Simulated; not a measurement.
# Which phonons couple to the electrons of SnAs

SnAs (space group Fm3̄m, No. 225); a = 5.668 Å. Computed with LDA: phonons by linear response on 4 × 4 × 4 wavevectors.

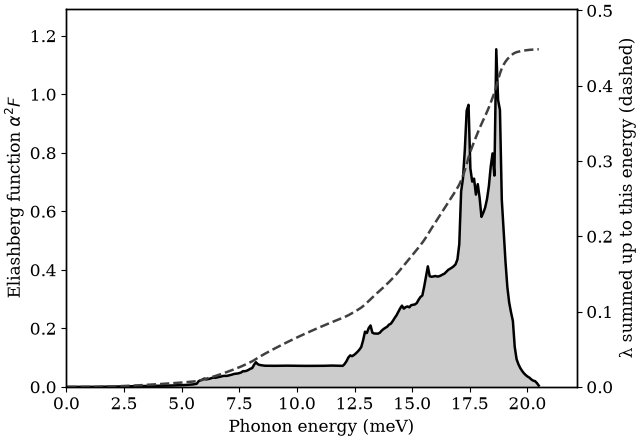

α²F counts the phonons at each energy, weighted by how strongly they scatter electrons at the Fermi level; λ is twice the integral of α²F(ω)/ω. The dashed line ends at λ = 0.45. Phonons under 16.1 meV supply half of it. The logarithmic mean of the phonon energies, weighted by the coupling, is 14.2 meV. With μ* = 0.1 for the Coulomb repulsion the Allen–Dynes formula turns these numbers into a superconducting transition near 1 K, an estimate that depends strongly on λ and μ*.

Cost of the run (DFPT phonons and electron-phonon coupling, LDA, SnAs, 2 atoms, k-mesh 12×12×12, cutoff 1088.5 eV, q-mesh 4×4×4): 41 min of wall time on 4 threads of Arm Neoverse V1, shared host.
